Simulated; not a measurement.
# A scaling study of G0W0 on WO3 (Pmma)

Aim: time one G0W0 calculation on WO3 (Pmma) in larger cells, without symmetry and on fewer threads.

Method: G0W0 on LDA, plane waves, PAW.

### 1. The structure

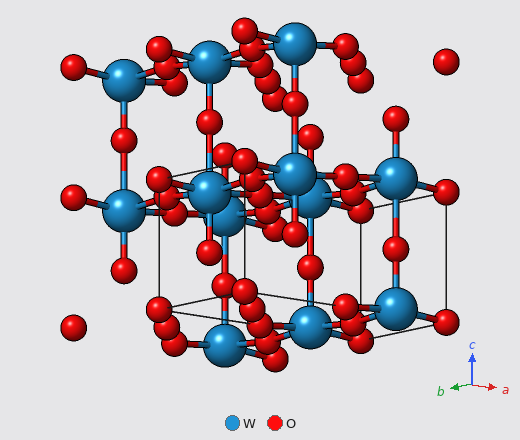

Start, viewed from a free direction; tungsten blue, oxygen red. 1×2×2 cells are drawn. Bonds to atoms that aren't drawn are left out. Some periodic images of atoms are drawn too.

The cell is the Materials Project's (PBE, PBE+U or r2SCAN) relaxed one; the ions were relaxed with LDA. Spin-orbit coupling is left out unless a step names it. The default PAW set here is soft_2. Its files were made with PBE.

### 2. 8 atoms (1×1×1 cells), 2×4×4 mesh

Now the one-shot GW correction: screening in the RPA, then the self-energy of the levels asked for.

Contents of input.yaml:

```yaml
crystal:
  lattice:
    - [7.720252, 0.0, 0.0]
    - [0.0, 3.85969, 0.0]
    - [0.0, 0.0, 3.866772]
  atoms:
    - { symbol: W, position: [0.75, 0.0, 0.0426220729] }
    - { symbol: W, position: [0.25, 0.0, 0.9573779271] }
    - { symbol: O, position: [0.25, 0.5, -0.0048580138] }
    - { symbol: O, position: [0.75, 0.5, 1.0048580138] }
    - { symbol: O, position: [0.75, 0.0, 0.5018590851] }
    - { symbol: O, position: [0.25, 0.0, 0.4981409149] }
    - { symbol: O, position: [0.5, 0.0, 0.0] }
    - { symbol: O, position: [0.0, 0.0, 0.0] }
kpoints:
  mp_grid: { grid: [2, 4, 4] }
hamiltonian:
  xc: lda
scf:
  occupations: { method: fixed }
gw:
  n_empty_bands: 121
  ecut_chi: 60.0
  qp_bands: [v1, c1]
  qp_kpoints: band_edges
  screening: { model: contour_deformation }
```

Started as:

```bash
> dft run input.yaml --threads 16 --pin off --max-ram 36864MiB --backend cpu --events-out ev --progress --plain --runs-dir out
```

Numbers of over 12 decimals in the logs are rounded to 6 here.

Log:

```text
Engine: dft, aarch64-unknown-linux-gnu
Pseudopotentials: kind: paw
Pseudopotential: W, paw, valence charge 14, recommended cutoff 420 eV (normal), W.paw
Pseudopotential: O, paw, valence charge 6, recommended cutoff 420 eV (normal), O.paw
Functional definition: SPW92
  exchange = slater_x
  correlation = pw_c
Crystal: 8 atoms, lattice volume = 115.221 Å³
Basis set: ecut = 420 eV, 2281 PW (Γ)
Bands: 40, of which v1, the nominal top of the filled ones, is band 32 counted from 1 (31 counted from 0)
Symmetry: 8 space group operations
Space group: Pmma (ITA 51), of the structure as read, at distance tolerance 4.9e-5 Å
k-points: 18 of 32
Non-local potential: W, projectors of the file, l = 0: 3, l = 1: 2, l = 2: 2, l = 3: 1
Non-local potential: O, projectors of the file, l = 0: 2, l = 1: 2, l = 2: 1
PAW form: soft (Blöchl's): semilocal exchange-correlation on the pseudo side does not see the compensation charge
PAW frozen core: W, regenerated for the run's functional, and the local potential with it (the file was generated under x = pbe(κ = 0.804, μ = 0.219515), c = pbe(β = 0.066725))
PAW frozen core: O, regenerated for the run's functional, and the local potential with it (the file was generated under x = pbe(κ = 0.804, μ = 0.219515), c = pbe(β = 0.066725))
PAW one-centre angular grid: W, 590 points (default); XC on 64 Gauss nodes
PAW one-centre angular grid: O, 110 points (default); XC on 64 Gauss nodes
Initial density: superposition of atomic densities (neutral atoms: chi_scale 0, normalization atom), corrected by the library's trained network
Initial wavefunctions: pseudopotential atomic-orbital guess
Functional: x = slater, c = lda
SCF iter   1: F=—  HF=-23593.096140 eV  |F-HF|=—  |Δ(HF+E_count)|=         —  Δρ=1.92e-2  dr2=4.24e-1  ethr=1.77e-3  ⟨swp⟩=4.8  Hψ=2565  notcnv=0  defer=98
preconditioner: auto → Resta (q_TF=auto, 2.474 Å⁻¹)  ε∞=5.9  [insulator: Δε(μ)=0.130 eV  Ē_g=10.817 eV  n_scr=38 (ndim 8)  ℏωp=24.0 eV  f_vac=0.208  ε∞_Penn≈5.9]
SCF iter   2: F=—  HF=-23593.021741 eV  |F-HF|=—  |Δ(HF+E_count)|=   7.44e-2  Δρ=8.08e-3  dr2=6.11e-2  ethr=6.62e-4  ⟨swp⟩=2.0  Hψ=1231  notcnv=0  defer=97
SCF iter   3: F=—  HF=-23593.009419 eV  |F-HF|=—  |Δ(HF+E_count)|=   1.23e-2  Δρ=2.22e-3  dr2=3.80e-3  ethr=9.55e-5  ⟨swp⟩=2.0  Hψ=1052  notcnv=0  defer=108
SCF iter   4: F=—  HF=-23593.008561 eV  |F-HF|=—  |Δ(HF+E_count)|=   8.58e-4  Δρ=5.39e-4  dr2=3.82e-4  ethr=5.93e-6  ⟨swp⟩=2.8  Hψ=1280  notcnv=0  defer=108
SCF iter   5: F=—  HF=-23593.008567 eV  |F-HF|=—  |Δ(HF+E_count)|=   5.88e-6  Δρ=3.58e-4  dr2=1.52e-4  ethr=5.97e-7  ⟨swp⟩=2.0  Hψ=1087  notcnv=0  defer=55
SCF iter   6: F=—  HF=-23593.008584 eV  |F-HF|=—  |Δ(HF+E_count)|=   1.72e-5  Δρ=8.73e-5  dr2=1.94e-5  ethr=2.37e-7  ⟨swp⟩=2.2  Hψ=1001  notcnv=0  defer=33
SCF iter   7: F=—  HF=-23593.008594 eV  |F-HF|=—  |Δ(HF+E_count)|=   9.93e-6  Δρ=4.19e-5  dr2=3.41e-6  ethr=3.04e-8  ⟨swp⟩=2.2  Hψ=899  notcnv=0  defer=33
SCF iter   8: F=—  HF=-23593.008597 eV  |F-HF|=—  |Δ(HF+E_count)|=   2.66e-6  Δρ=3.35e-5  dr2=1.09e-6  ethr=5.34e-9  ⟨swp⟩=2.0  Hψ=1031  notcnv=0  defer=33
SCF iter   9: F=-23593.008597 eV  HF=-23593.008597 eV  |F-HF|=6.20e-8  |Δ(HF+E_count)|=   1.15e-7  Δρ=5.71e-6  dr2=3.67e-8  ethr=1.56e-10  ⟨swp⟩=8.9  Hψ=2554  notcnv=0
SCF 1 converged in 9 iterations: F = -23593.008597 eV  dr2 = 3.67e-8
[...]
NSCF: frozen V_eff on 18 k-points
G₀W₀ screening: q 1/18
[... further progress lines ...]
SCF converged after 9 iterations
Free energy (F): -23593.008597 eV
Harris-Foulkes:  -23593.008597 eV  (|F-HF|=6.20e-8)
Internal energy: -23593.008597 eV  (E = F + TS)
E sigma→0 (E₀):  -23593.008597 eV
Fermi energy:    5.271891 eV
--- Per-component energies (eV) ---
  E_band       = -752.807955
  E_kinetic    = 1924.009729
  E_local      = -5540.109253  (includes V_loc(G=0)·N_el)
  E_nonlocal   = 304.903475
  E_hartree    = 2028.865746
  E_xc         = -954.184623
  E_vxc        = -1022.903656  (∫ρ·V_xc dr)
  E_paw        = -17498.453543  (= ΣΔE_a)
  E_vpaw       = -476.450434  (= ΣTr[D̂ρ^β])
  E_aug_tail   = 0.014838  (compensation charges beyond the density's cutoff)
  E_ewald      = -3859.202801
  E_core_change = 1.147835  (= ΣΔE_core)
  E_smearing   = -0.000000  (= −TS)
  E_closure    = 0.000000  (closes the sum)
  Σ components = -23593.008597   (vs F -23593.008597, Δ=0.00e0)
--- Band table (eV; the first three rows and the last of 18) ---
  k-point 0: bands = [... 28 lower, 3.9192, 4.1517, 4.1880, 4.2007, 5.7014, 6.2261, 6.5995, 6.6486, ... 4 higher]
  k-point 1: bands = [... 28 lower, 3.9881, 4.1967, 4.2265, 4.4718, 5.7255, 7.7740, 7.9560, 7.9892, ... 4 higher]
  k-point 2: bands = [... 28 lower, 3.8465, 4.2061, 4.2413, 5.0350, 5.7498, 8.9953, 9.0795, 9.2006, ... 4 higher]
  k-point 17: bands = [... 28 lower, 4.6786, 4.6786, 5.0148, 5.0148, 9.4463, 9.4463, 9.6293, 9.6293, ... 4 higher]
--- G₀W₀: contour deformation, 8 samples at zero and on the imaginary axis and 2 off it, 32 q-points, 121 empty bands' worth ---
  eigenvalues of the whole cell's RPA ε∞ on this k-mesh (on a slab, of 1 + 4πα/V) = 6.2021, 12.8839, 14.8308; static W/v taken at q = 0 is 0.088754
  bands read: the sum over 153 bands ends inside a degenerate multiplet in 9 slots, whose members it reads at an even weight; the widest, k=9: bands 153 to 154 (counted from 1) at 1/2 each
  gw.qp_kpoints: band_edges: 9 of 18 stored k-points solved, in 1 pass; an edge of the gap read off the rows below is read off those points alone
    valence top: of the k-points left out ik 16 came nearest to being solved in a further pass, in band 32 (counted from 1, as in the quasiparticle table): it holds the edge there only if its correction is more favourable than any solved in that band by at least 0.537 eV; those differ by 0.090 eV
    conduction bottom: of the k-points left out ik 3 came nearest to being solved in a further pass, in band 33 (counted from 1, as in the quasiparticle table): it holds the edge there only if its correction is more favourable than any solved in that band by at least 0.531 eV; those differ by 0.101 eV
    ik  band        ε_KS         Σx   Σc(E_QP)       V_xc       Z   E_QP_lin       E_QP  E_QP is
     0    32      4.2007   -25.4207     4.8415   -20.8223  0.6770     4.4417     4.4439  root
     0    33      5.7014   -15.3423    -3.9816   -20.4303  0.7554     6.8613     6.8078  root
     1    32      4.4718   -25.5858     4.9932   -20.7935  0.6784     4.6712     4.6727  root
     1    33      5.7255   -15.3734    -3.9986   -20.4821  0.7551     6.8899     6.8357  root
     2    32      5.0350   -26.1585     4.9755   -21.4305  0.6859     5.2805     5.2825  root
     2    33      5.7498   -15.4056    -4.0154   -20.5350  0.7547     6.9187     6.8638  root
     5    32      5.0375   -26.1735     4.9819   -21.4383  0.6859     5.2822     5.2842  root
     5    33      7.6211   -16.9956    -3.7614   -21.8950  0.7179     8.8207     8.7591  root
     6    32      5.2599   -26.1208     4.9814   -21.4299  0.6832     5.5477     5.5504  root
     6    33      6.2272   -15.4803    -3.8919   -20.5303  0.7496     7.4480     7.3853  root
     7    32      5.2656   -26.1362     4.9855   -21.4418  0.6833     5.5541     5.5568  root
     7    33      7.7821   -16.6848    -3.9924   -21.8843  0.7244     9.0657     8.9892  root
     8    32      5.2719   -26.1494     4.9884   -21.4521  0.6833     5.5604     5.5631  root
     8    33      8.9709   -17.2714    -4.5230   -22.9807  0.6910    10.2363    10.1572  root
     9    32      3.9269   -25.5230     5.0321   -20.6920  0.6706     4.1263     4.1281  root
     9    33      6.6192   -16.2614    -3.5541   -20.9804  0.7431     7.8478     7.7841  root
    17    32      5.0148   -26.1905     5.0005   -21.4411  0.6854     5.2639     5.2659  root
    17    33      9.4463   -16.6385    -5.0954   -22.9032  0.6813    10.7063    10.6156  root
```

Wall time 13 s (16 threads of Arm Neoverse V1, shared host); peak memory 1.3 GiB; 2.6 min of CPU time.

This step gave:

* bands summed: 153
* RPA ε∞ on this mesh (eigenvalues): 6.202, 12.88, 14.83
* plane waves in the screening matrix: 117
* q-points in the mesh: 32
* G0W0 gap on the mesh: 1.245 eV
* k of the valence top: 0, -0.5, -0.5
* k of the conduction bottom: 0, 0, 0
* starting gap on the mesh: 0.4296 eV
* Z at the valence top: 0.6833
* Z at the conduction bottom: 0.7554
* least direct G0W0 gap on the computed points: 1.581 eV

The gap on the mesh goes from 0.43 eV to 1.24 eV, a correction of +0.82 eV. Between the two edge states, bare exchange in place of the xc potential would open the gap by 9.79 eV, and correlation takes back 8.97 eV.

### 3. No symmetry, 2×4×4 mesh

Changes to input.yaml since step 2:

```diff
@@ -14,2 +14,3 @@
     - { symbol: O, position: [0.0, 0.0, 0.0] }
+  symmetry: { detect: false }
 kpoints:
```

Log:

```text
[...]
Crystal: 8 atoms, lattice volume = 115.221 Å³
Basis set: ecut = 420 eV, 2281 PW (Γ)
Bands: 40, of which v1, the nominal top of the filled ones, is band 32 counted from 1 (31 counted from 0)
Symmetry: 1 space group operations
k-points: 20 of 32 (time reversal used)
[...]
5    33      7.6211   -16.9956    -3.7614   -21.8950  0.7179     8.8207     8.7591  root
[...]
10    32      3.9269   -25.5230     5.0321   -20.6920  0.6706     4.1264     4.1281  root
    10    33      6.6192   -16.2614    -3.5541   -20.9804  0.7431     7.8478     7.7841  root
    19    32      5.0148   -26.1905     5.0005   -21.4411  0.6854     5.2639     5.2659  root
    19    33      9.4463   -16.6385    -5.0954   -22.9032  0.6813    10.7063    10.6156  root
[key lines of the parts left out:]
SCF converged after 9 iterations
Free energy (F): -23593.008597 eV
Fermi energy:    5.271893 eV
```

Wall time 23 s (16 threads); peak memory 2.1 GiB; 4.8 min of CPU time.

This step gave:

* bands summed: 153
* RPA ε∞ on this mesh (eigenvalues): 6.202, 12.88, 14.83
* plane waves in the screening matrix: 117
* G0W0 gap on the mesh: 1.245 eV
* k of the valence top: 0, -0.5, -0.5
* k of the conduction bottom: 0, 0, 0
* starting gap on the mesh: 0.4296 eV
* least direct G0W0 gap on the computed points: 1.581 eV

Against the run with 2×4×4 mesh, 121 empty bands, screening to 60 eV, the gap moves by +0.000 eV.

### 4. 1 thread, 2×4×4 mesh

Changes to input.yaml since step 3:

```diff
@@ -14,3 +14,2 @@
     - { symbol: O, position: [0.0, 0.0, 0.0] }
-  symmetry: { detect: false }
 kpoints:
```

Started as:

```bash
> dft run input.yaml --threads 1 --pin off --max-ram 36864MiB --backend cpu --events-out ev --progress --plain --runs-dir out
```

Log:

```text
[...]
Crystal: 8 atoms, lattice volume = 115.221 Å³
Basis set: ecut = 420 eV, 2281 PW (Γ)
Bands: 40, of which v1, the nominal top of the filled ones, is band 32 counted from 1 (31 counted from 0)
Symmetry: 8 space group operations
[...]
k-points: 18 of 32
[...]
5    33      7.6211   -16.9956    -3.7614   -21.8950  0.7179     8.8207     8.7591  root
[...]
9    32      3.9269   -25.5230     5.0321   -20.6920  0.6706     4.1263     4.1281  root
     9    33      6.6192   -16.2614    -3.5541   -20.9804  0.7431     7.8478     7.7841  root
    17    32      5.0148   -26.1905     5.0005   -21.4411  0.6854     5.2639     5.2659  root
    17    33      9.4463   -16.6385    -5.0954   -22.9032  0.6813    10.7063    10.6156  root
[key lines of the parts left out:]
SCF converged after 9 iterations
Free energy (F): -23593.008597 eV
Fermi energy:    5.271891 eV
```

Elapsed: 2 min, on 1 thread; peak memory 0.46 GiB.

This step gave:

| Item | Value |
| --- | --- |
| bands summed | 153 |
| RPA ε∞ on this mesh (eigenvalues) | 6.202, 12.88, 14.83 |
| plane waves in the screening matrix | 117 |
| G0W0 gap on the mesh | 1.245 eV |
| k of the valence top | 0, -0.5, -0.5 |
| k of the conduction bottom | 0, 0, 0 |
| starting gap on the mesh | 0.4296 eV |
| least direct G0W0 gap on the computed points | 1.581 eV |

Against the run with 2×4×4 mesh, 121 empty bands, screening to 60 eV, the gap moves by +0.000 eV.

### 5. 2 threads, 2×4×4 mesh

input.yaml is that of step 4.

Started as:

```bash
> dft run input.yaml --threads 2 --pin off --max-ram 36864MiB --backend cpu --events-out ev --progress --plain --runs-dir out
```

Log:

```text
[...]
Crystal: 8 atoms, lattice volume = 115.221 Å³
Basis set: ecut = 420 eV, 2281 PW (Γ)
Bands: 40, of which v1, the nominal top of the filled ones, is band 32 counted from 1 (31 counted from 0)
Symmetry: 8 space group operations
[...]
k-points: 18 of 32
[...]
5    33      7.6211   -16.9956    -3.7614   -21.8950  0.7179     8.8207     8.7591  root
[...]
9    32      3.9269   -25.5230     5.0321   -20.6920  0.6706     4.1263     4.1281  root
     9    33      6.6192   -16.2614    -3.5541   -20.9804  0.7431     7.8478     7.7841  root
    17    32      5.0148   -26.1905     5.0005   -21.4411  0.6854     5.2639     5.2659  root
    17    33      9.4463   -16.6385    -5.0954   -22.9032  0.6813    10.7063    10.6156  root
[key lines of the parts left out:]
SCF converged after 9 iterations
Free energy (F): -23593.008597 eV
Fermi energy:    5.271891 eV
```

It took 62 s on 2 threads; peak memory 0.48 GiB.

(Unchanged from step 4.)

Against the run with 2×4×4 mesh, 121 empty bands, screening to 60 eV, the gap moves by +0.000 eV.

### 6. 4 threads, 2×4×4 mesh

input.yaml is that of step 5.

Started as:

```bash
> dft run input.yaml --threads 4 --pin off --max-ram 36864MiB --backend cpu --events-out ev --progress --plain --runs-dir out
```

Log:

```text
[...]
Crystal: 8 atoms, lattice volume = 115.221 Å³
Basis set: ecut = 420 eV, 2281 PW (Γ)
Bands: 40, of which v1, the nominal top of the filled ones, is band 32 counted from 1 (31 counted from 0)
Symmetry: 8 space group operations
[...]
k-points: 18 of 32
[...]
5    33      7.6211   -16.9956    -3.7614   -21.8950  0.7179     8.8207     8.7591  root
[...]
9    32      3.9269   -25.5230     5.0321   -20.6920  0.6706     4.1263     4.1281  root
     9    33      6.6192   -16.2614    -3.5541   -20.9804  0.7431     7.8478     7.7841  root
    17    32      5.0148   -26.1905     5.0005   -21.4411  0.6854     5.2639     5.2659  root
    17    33      9.4463   -16.6385    -5.0954   -22.9032  0.6813    10.7063    10.6156  root
[key lines of the parts left out:]
SCF converged after 9 iterations
Free energy (F): -23593.008597 eV
Fermi energy:    5.271891 eV
```

Elapsed: 32 s, on 4 threads; peak memory 0.6 GiB.

(Unchanged from step 4.)

Against the run with 2×4×4 mesh, 121 empty bands, screening to 60 eV, the gap moves by +0.000 eV.

### 7. 8 threads, 2×4×4 mesh

input.yaml is that of step 6.

Started as:

```bash
> dft run input.yaml --threads 8 --pin off --max-ram 36864MiB --backend cpu --events-out ev --progress --plain --runs-dir out
```

Log:

```text
[...]
Crystal: 8 atoms, lattice volume = 115.221 Å³
Basis set: ecut = 420 eV, 2281 PW (Γ)
Bands: 40, of which v1, the nominal top of the filled ones, is band 32 counted from 1 (31 counted from 0)
Symmetry: 8 space group operations
[...]
k-points: 18 of 32
[...]
5    33      7.6211   -16.9956    -3.7614   -21.8950  0.7179     8.8207     8.7591  root
[...]
9    32      3.9269   -25.5230     5.0321   -20.6920  0.6706     4.1263     4.1281  root
     9    33      6.6192   -16.2614    -3.5541   -20.9804  0.7431     7.8478     7.7841  root
    17    32      5.0148   -26.1905     5.0005   -21.4411  0.6854     5.2639     5.2659  root
    17    33      9.4463   -16.6385    -5.0954   -22.9032  0.6813    10.7063    10.6156  root
[key lines of the parts left out:]
SCF converged after 9 iterations
Free energy (F): -23593.008597 eV
Fermi energy:    5.271891 eV
```

Run time: 20 s. Hardware: 8 threads; peak memory 0.85 GiB; 2.3 min of CPU time.

This step gave:

* bands summed: 153
* RPA ε∞ on this mesh (eigenvalues): 6.202, 12.88, 14.83
* plane waves in the screening matrix: 117
* G0W0 gap on the mesh: 1.245 eV
* k of the valence top: 0, -0.5, -0.5
* k of the conduction bottom: 0, 0, 0
* starting gap on the mesh: 0.4296 eV
* least direct G0W0 gap on the computed points: 1.581 eV

Against the run with 2×4×4 mesh, 121 empty bands, screening to 60 eV, the gap moves by +0.000 eV.

### 8. 16 atoms (1×2×1 cells), 2×2×4 mesh

Contents of input.yaml:

```yaml
crystal:
  lattice:
    - [7.720252, 0.0, 0.0]
    - [0.0, 7.71938, 0.0]
    - [0.0, 0.0, 3.866772]
  atoms:
    - { symbol: W, position: [0.75, 0.0, 0.0426220729] }
    - { symbol: W, position: [0.25, 0.0, 0.9573779271] }
    - { symbol: O, position: [0.25, 0.25, -0.0048580138] }
    - { symbol: O, position: [0.75, 0.25, 1.0048580138] }
    - { symbol: O, position: [0.75, 0.0, 0.5018590851] }
    - { symbol: O, position: [0.25, 0.0, 0.4981409149] }
    - { symbol: O, position: [0.5, 0.0, 0.0] }
    - { symbol: O, position: [0.0, 0.0, 0.0] }
    - { symbol: W, position: [0.75, 0.5, 0.0426220729] }
    - { symbol: W, position: [0.25, 0.5, 0.9573779271] }
    - { symbol: O, position: [0.25, 0.75, -0.0048580138] }
    - { symbol: O, position: [0.75, 0.75, 1.0048580138] }
    - { symbol: O, position: [0.75, 0.5, 0.5018590851] }
    - { symbol: O, position: [0.25, 0.5, 0.4981409149] }
    - { symbol: O, position: [0.5, 0.5, 0.0] }
    - { symbol: O, position: [0.0, 0.5, 0.0] }
kpoints:
  mp_grid: { grid: [2, 2, 4] }
hamiltonian:
  xc: lda
scf:
  occupations: { method: fixed }
gw:
  n_empty_bands: 242
  ecut_chi: 60.0
  qp_bands: [v1, c1]
  qp_kpoints: band_edges
  screening: { model: contour_deformation }
```

Started as:

```bash
> dft run input.yaml --threads 16 --pin off --max-ram 36864MiB --backend cpu --events-out ev --progress --plain --runs-dir out
```

Log:

```text
[...]
Crystal: 16 atoms, lattice volume = 230.442 Å³
Basis set: ecut = 420 eV, 4553 PW (Γ)
Bands: 80, of which v1, the nominal top of the filled ones, is band 64 counted from 1 (63 counted from 0)
Symmetry: 16 space group operations
[...]
k-points: 12 of 16
[...]
3    65      6.2322   -15.5849    -3.7868   -20.5204  0.7483     7.4421     7.3809  root
[...]
9    64      4.5260   -25.4188     4.9955   -20.6559  0.6735     4.7566     4.7586  root
     9    65      7.6725   -16.7174    -3.8543   -21.7544  0.7287     8.9279     8.8551  root
    11    64      4.6512   -25.7293     5.0370   -20.9057  0.6797     4.8629     4.8645  root
    11    65      8.4077   -16.3457    -4.4985   -22.0081  0.7088     9.6495     9.5716  root
[key lines of the parts left out:]
SCF converged after 9 iterations
Free energy (F): -47186.017194 eV
Fermi energy:    5.271894 eV
```

Elapsed: 44 s, on 16 threads; peak memory 3.4 GiB.

This step gave:

| Item | Value |
| --- | --- |
| bands summed | 306 |
| RPA ε∞ on this mesh (eigenvalues) | 6.202, 12.88, 14.83 |
| plane waves in the screening matrix | 233 |
| G0W0 gap on the mesh | 1.244 eV |
| k of the valence top | 0, 0, -0.5 |
| k of the conduction bottom | 0, 0, 0 |
| starting gap on the mesh | 0.4296 eV |
| least direct G0W0 gap on the computed points | 1.257 eV |

The gap on the mesh goes from 0.43 eV to 1.24 eV, a correction of +0.81 eV. Between the two edge states, bare exchange in place of the xc potential would open the gap by 9.79 eV, and correlation takes back 8.97 eV.

(Part 1 of 2 ends here.)

[Paths, hosts, dates, memory and timing lines, banners, echoed tables and standing remarks are left out of the program output.]

[Logs are printed without paths, hosts, clocks, repeated set-up lines and the standing remarks that a program may print on its own settings, such as how far it seeks lower states.]

[Runs of the session that timed out or met a known fault of the program may be left out.]

[Cells called generated may have been cut or substituted from an entry of the Crystallography Open Database or the Materials Project.]

[Hosts, paths, dates, database ids (printed as entryN), source tags and the programs' standing remarks are cut or masked in the printed files.]
